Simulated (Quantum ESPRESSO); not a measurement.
# Structure of TiNI

TiNI, orthorhombic, space group Pmmn (No. 59), a = 3.519 Å, b = 3.956 Å and c = 9.035 Å. This is the relaxed structure, by vdW-DF2 in Quantum ESPRESSO.

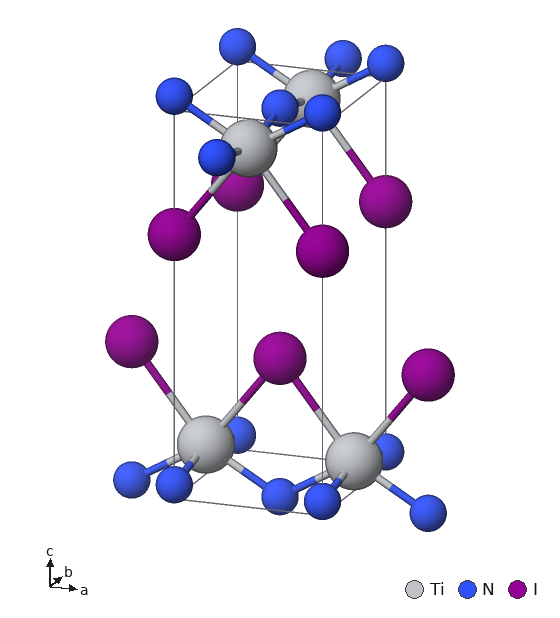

The frame is the conventional cell. Atoms beyond the cell are drawn where they complete the neighbours of those inside.

Each Ti has four N and two I neighbours, four at 2.01–2.03 Å and two at 2.82 Å. Each N is bound to four Ti. Each I is bound to two Ti. The bonds drawn link the atoms into layers; none run from one layer to the next.

The conventional cell holds 2 formula units in 125.8 Å³, which makes a density of 4.98 g/cm³.

Run time: 12 min on 4 MPI ranks of Arm Neoverse V2, shared host (Quantum ESPRESSO's pw.x, cell relaxation, rev-vdW-DF2, TiIN, 6 atoms, k-mesh 8×6×4, cutoff 612.3 eV).

[This study's Quantum ESPRESSO runs used version 7.5.]
